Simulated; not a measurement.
# W: vibrations against volume, part 2 of 2

This session takes W and sets out to derive Grüneisen parameters.

DFT LDA, scalar-relativistic, plane waves, PAW. Earlier steps stand in the parts before.

## (6) The cell at 1.02 of its volume

This is W in the fcc structure; at room conditions it is bcc.

The input, input.yaml:

```yaml
crystal:
  lattice:
    - [0.0, 2.0003237076, 2.0003237076]
    - [2.0003237076, 0.0, 2.0003237076]
    - [2.0003237076, 2.0003237076, 0.0]
  atoms:
    - { symbol: W, position: [0.0, 0.0, 0.0] }
basis:
  ecutwfc: 420
kpoints:
  mp_grid: { grid: [20, 20, 20] }
hamiltonian:
  xc: lda
scf:
  occupations: { method: fermi_dirac, width: 0.15 }
output:
  forces: true
  stress: true
  eigenvalues: true
```

On the command line:

```console
dft run input.yaml --threads 1 --pin off --max-ram 3072MiB --backend cpu --events-out ev --progress --plain --runs-dir out
```

What it wrote, shortened:

```text
Warning: RAYON_NUM_THREADS=1 ignored (pool sized by the plan → 1); use --threads N
[...]
Pseudopotentials: kind: paw
Pseudopotential: W, paw, valence charge 14, recommended cutoff 420 eV (normal), W.paw
Functional definition: SPW92
[...]
Crystal: 1 atoms, lattice volume = 16.008 Å³
Basis set: ecut = 420 eV, 331 PW (Γ)
Bands: 11, of which v1, the nominal top of the filled ones, is band 7 counted from 1 (6 counted from 0)
Symmetry: 48 space group operations
Space group: Fm-3m (ITA 225), of the structure as read, at distance tolerance 2.5e-5 Å
k-points: 256 of 8000
[...]
SCF iter   1: F=—  HF=-10129.391309 eV  |F-HF|=—  |Δ(HF+E_count)|=         —  Δρ=7.56e-3  dr2=7.80e-3  ethr=1.77e-3  ⟨swp⟩=5.0  Hψ=15237  notcnv=0
[...]
SCF iter   6: F=-10129.388196 eV  HF=-10129.388196 eV  |F-HF|=3.09e-11  |Δ(HF+E_count)|=   3.17e-9  Δρ=4.93e-7  dr2=2.95e-11  ethr=5.10e-11  ⟨swp⟩=1.7  Hψ=8784  notcnv=0
[...]
SCF converged after 6 iterations
Free energy (F): -10129.388196 eV
[...]
E sigma→0 (E₀):  -10129.345420 eV
Entropy (-TS):   -0.085552 eV (-85.552 meV/atom)
Fermi energy:    21.562650 eV
[...]
--- Forces (eV/Å), atoms counted from 1 ---
  atom   1  W     -0.00000000    -0.00000000    -0.00000000
[...]
--- Stress (GPa, compression-positive) ---
       -5.889798       0.000000       0.000000
       -0.000000      -5.889798      -0.000000
        0.000000      -0.000000      -5.889798
  P = ⅓ Tr σ = -5.8898 GPa (-58.898 kbar)
--- Band table (eV; the first three rows and the last of 256) ---
  k-point 0: bands = ["-51.9820", "-15.5982", "-15.5982", "-15.5982", "12.4736", "20.9283", "20.9283", "20.9283", "24.1315", "24.1315", "34.4866"]
[...]
```

Wall time 6.6 s (1 thread of Intel Xeon at 2.50GHz (Skylake/Cascade Lake), shared host); peak memory 0.34 GiB.

## (7) Changed: lower_state_search off

Edit input.yaml of step 6 so:

```diff
@@ -15,5 +15,6 @@
   occupations: { method: fermi_dirac, width: 0.15 }
+  lower_state_search: "off"
 output:
   forces: true
+  eigenvalues: true
   stress: true
-  eigenvalues: true
```

On the command line:

```console
dft run input.yaml --threads 1 --pin off --max-ram 3072MiB --backend cpu --events-out ev --progress --plain --runs-dir out
```

What it wrote, shortened:

```text
Warning: RAYON_NUM_THREADS=1 ignored (pool sized by the plan → 1); use --threads N
[...]
[... 3 set-up lines as earlier in the session ...]
[...]
Crystal: 1 atoms, lattice volume = 16.008 Å³
Basis set: ecut = 420 eV, 331 PW (Γ)
Bands: 11, of which v1, the nominal top of the filled ones, is band 7 counted from 1 (6 counted from 0)
[... 2 set-up lines as earlier in the session ...]
k-points: 256 of 8000
[...]
SCF iter   1: F=—  HF=-10129.391309 eV  |F-HF|=—  |Δ(HF+E_count)|=         —  Δρ=7.56e-3  dr2=7.80e-3  ethr=1.77e-3  ⟨swp⟩=5.0  Hψ=15237  notcnv=0
[...]
SCF iter   6: F=-10129.388196 eV  HF=-10129.388196 eV  |F-HF|=3.09e-11  |Δ(HF+E_count)|=   3.17e-9  Δρ=4.93e-7  dr2=2.95e-11  ethr=5.10e-11  ⟨swp⟩=1.7  Hψ=8784  notcnv=0
[...]
SCF converged after 6 iterations
Free energy (F): -10129.388196 eV
[...]
E sigma→0 (E₀):  -10129.345420 eV
Entropy (-TS):   -0.085552 eV (-85.552 meV/atom)
Fermi energy:    21.562650 eV
[...]
--- Forces (eV/Å), atoms counted from 1 ---
  atom   1  W     -0.00000000    -0.00000000    -0.00000000
[...]
--- Stress (GPa, compression-positive) ---
       -5.889798       0.000000       0.000000
       -0.000000      -5.889798      -0.000000
        0.000000      -0.000000      -5.889798
  P = ⅓ Tr σ = -5.8898 GPa (-58.898 kbar)
--- Band table (eV; the first three rows and the last of 256) ---
  k-point 0: bands = ["-51.9820", "-15.5982", "-15.5982", "-15.5982", "12.4736", "20.9283", "20.9283", "20.9283", "24.1315", "24.1315", "34.4866"]
[...]
```

It took 6.4 s on 1 thread of Intel Xeon at 2.50GHz (Skylake/Cascade Lake), shared host; peak memory 0.34 GiB.

| run | ending | energy change | pressure (GPa) | gap (eV) | force (eV/Å) | cycles | time |
| --- | --- | --- | --- | --- | --- | --- | --- |
| step 6 | converged | 0 | -5.9 | 0.00 | 0.00 | 6 | 6.6 s |
| variant | converged | 0.0 meV/atom | -5.9 | 0.00 | 0.00 | 6 | 6.4 s |

The changed input (search for lower states) leaves the energy the same to the digits printed.

## (8) Phonons at 1.02 V

Edit input.yaml of step 6 so:

```diff
@@ -16,4 +16,12 @@
 output:
-  forces: true
-  stress: true
   eigenvalues: true
+phonons:
+  method: dfpt
+  eigenvectors: true
+  qmesh: [2, 2, 2]
+  temperatures: { t_max: 1000, t_step: 100 }
+  qpath:
+    path:
+      - [[0.0, 0.0, 0.0], [0.5, 0.0, 0.5], [0.625, 0.25, 0.625]]
+      - [[0.375, 0.375, 0.75], [0.0, 0.0, 0.0], [0.5, 0.5, 0.5], [0.5, 0.25, 0.75], [0.5, 0.0, 0.5]]
+    npoints: 8
```

On the command line:

```console
dft run input.yaml --threads 1 --pin off --max-ram 3072MiB --backend cpu --events-out ev --progress --plain --runs-dir out
```

What it wrote, shortened:

```text
Warning: RAYON_NUM_THREADS=1 ignored (pool sized by the plan → 1); use --threads N
[...]
[... 3 set-up lines as earlier in the session ...]
[...]
Crystal: 1 atoms, lattice volume = 16.008 Å³
Basis set: ecut = 420 eV, 331 PW (Γ), exchange–correlation on 40×40×40 points (8 copies of the dense FFT grid, shifted against one another)
Bands: 11, of which v1, the nominal top of the filled ones, is band 7 counted from 1 (6 counted from 0)
[... 1 set-up line as earlier in the session ...]
k-points: 256 of 8000
[...]
SCF iter   1: F=—  HF=-10129.391309 eV  |F-HF|=—  |Δ(HF+E_count)|=         —  Δρ=7.56e-3  dr2=7.80e-3  ethr=1.77e-3  ⟨swp⟩=5.0  Hψ=15237  notcnv=0
[...]
SCF iter   7: F=-10129.388196 eV  HF=-10129.388196 eV  |F-HF|=5.46e-12  |Δ(HF+E_count)|=  1.27e-11  Δρ=2.86e-8  dr2=4.67e-14  ethr=1.00e-12  ⟨swp⟩=5.9  Hψ=11048  notcnv=0
[...]
NSCF: frozen V_eff on 256 k-points
[...]
WARN: eigensolver did not converge in 2 slots of this pass, the one above among them; of largest residual over every band (k=75): 1 band(s) unlocked (lowest unlocked band 10, counted from 0; max residual 8.16e-6 eV among the unlocked bands, 8.16e-6 eV over every band); of lowest unlocked [...]
  ASR residual per site (eV/Å²): 1.29e-3
  Γ frequencies (cm⁻¹): 0.00 0.00 0.00
--- Phonons (arbitrary-q DFPT): 3 irreducible q on the 2×2×2 mesh ---
  q = [0.0000, 0.0000, 0.0000] (star 1, of the zone-centre solve; hermiticity 7.34e-11, symmetrization 4.99e-10): -0.00 -0.00 -0.00
  q = [0.0000, 0.0000, -0.5000] (star 4, 1 solved perturbation on 2112 of 8000 k-point pairs; hermiticity 8.29e-7, symmetrization 4.14e-7): 23.78 23.78 222.16
  q = [0.0000, -0.5000, -0.5000] (star 3, 2 solved perturbations in 1807 linear systems a pass and spin channel, the states on 1166 of 8000 k-point pairs; hermiticity 1.80e-8, symmetrization 4.36e-9): 100.58 100.58 210.58
  sum rule: each row above includes the acoustic sum rule's correction from the zone centre's row sums; it moved no ω² by more than (1.38 cm⁻¹)²
  mesh force constants: q→R imaginary residual 0.00e0; ASR residual 1.290e-3 → 0.000e0 eV/Å²; symmetrization residual 1.066e-14 eV/Å²
  interpolated dispersion: 50 rows × 3 modes
  density of states and harmonic sums: on the 26×26×26 q-mesh, interpolated from the force constants of a 2×2×2 supercell (no non-analytic term)
  largest difference from the sums on the solved wave vectors: F 1.58e-2 eV, S 4.41e-5 and C_V 2.45e-5 eV/K
[...]
```

Wall time 3 min (1 thread of Intel Xeon at 2.50GHz (Skylake/Cascade Lake), shared host); peak memory 1.1 GiB.

From phbands.tsv, interpolated from the 2×2×2 mesh, the frequencies at the labelled points (cm⁻¹; i: imaginary):

```
point  frequencies
    X  101 101 211
    U   79 150 187
    K   79 150 187
    L    24 24 222
    W  102 166 166
```

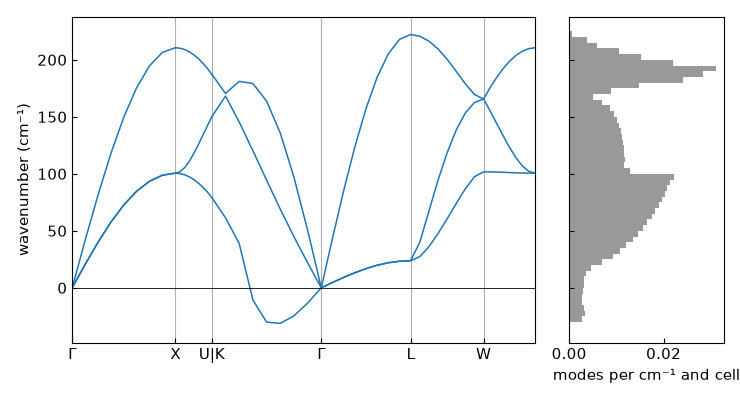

Phonon dispersion and density of states; imaginary frequencies are drawn below zero.

With imaginary modes the harmonic sums leave part of the spectrum out, so they are not quoted.

## (9) Mode Grüneisen parameters

γ = −d ln ν / d ln V from the cells at 0.98 and 1.02 of the volume, modes matched by rank (crossings can mismatch them); frequencies in cm⁻¹:

| q | 0.98 V | V | 1.02 V | γ |
| --- | --- | --- | --- | --- |
| 0.00 0.00 -0.50 | 35 | 30 | 24 | 9.86 |
| 0.00 0.00 -0.50 | 240 | 231 | 222 | 1.93 |
| 0.00 -0.50 -0.50 | 115 | 108 | 101 | 3.27 |
| 0.00 -0.50 -0.50 | 229 | 220 | 211 | 2.11 |

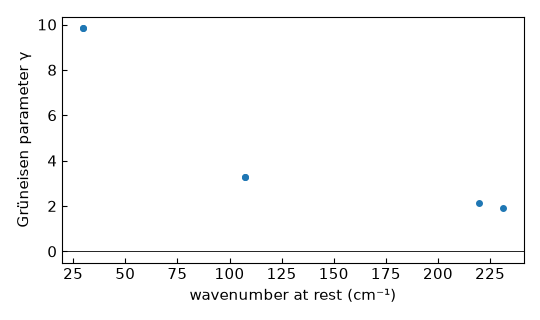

Grüneisen parameter of each real mode against its frequency.

The strained cells stand under 6.50 and -5.89 GPa, so B = −dP/d ln V ≈ 310 GPa.

## (10) Outcome

The summary covers parts 1 to 2.

| quantity | value |
| --- | --- |
| highest frequency on the q mesh | 231 cm⁻¹ |
| highest frequency on the q mesh at 0.98 V | 240 cm⁻¹ |
| highest frequency on the q mesh at 1.02 V | 222 cm⁻¹ |
| bulk modulus from the two pressures | 310 GPa |
| mode Grüneisen parameters | 1.93 to 9.86, mean 5.36 |
| step 4, run with same input (against step 3) | 0.0 meV/atom |
| step 7, run with lower_state_search off (against step 6) | 0.0 meV/atom |

On the 2×2×2 q mesh all modes are real. Between the mesh points the interpolation dips to 30i cm⁻¹, which a finer mesh would have to confirm. The q mesh is coarse, so values between its points are rough. All real modes stiffen on compression, as in most solids, which favours positive thermal expansion. Spin-orbit coupling is left out for W. In a metal such response values depend on mesh and smearing, which were not converged here.
